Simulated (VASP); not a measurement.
# Electron bands of Au

Au (space group P6₃/mmc, No. 194); a = 2.900 Å and c = 4.880 Å. These bands were computed with PBEsol and spin–orbit coupling in VASP (13 × 13 × 7 k-points). Zero is the Fermi level.

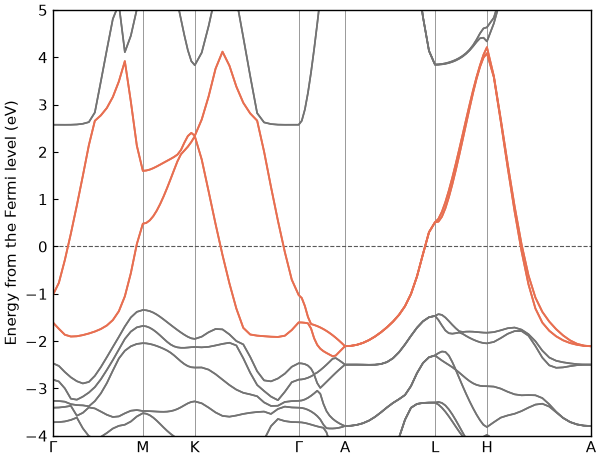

There is no gap: two bands pass through the Fermi level on the path, each holding both spins. The lowest of them runs from −2.32 eV between A and Γ (about 27 % of the way from A) to 4.08 eV at H. Another, higher up, runs from −2.11 eV at A to 4.21 eV at H. This is not the usual form of Au, which has the space group Fm3̄m.

Measured cost: 2.2 min on 2 MPI ranks of Intel Xeon Platinum 8488C (Sapphire Rapids), shared host (VASP, SCF and bands, PBEsol, spin-orbit, Au, 2 atoms, k-mesh 13×13×7, cutoff 400 eV).
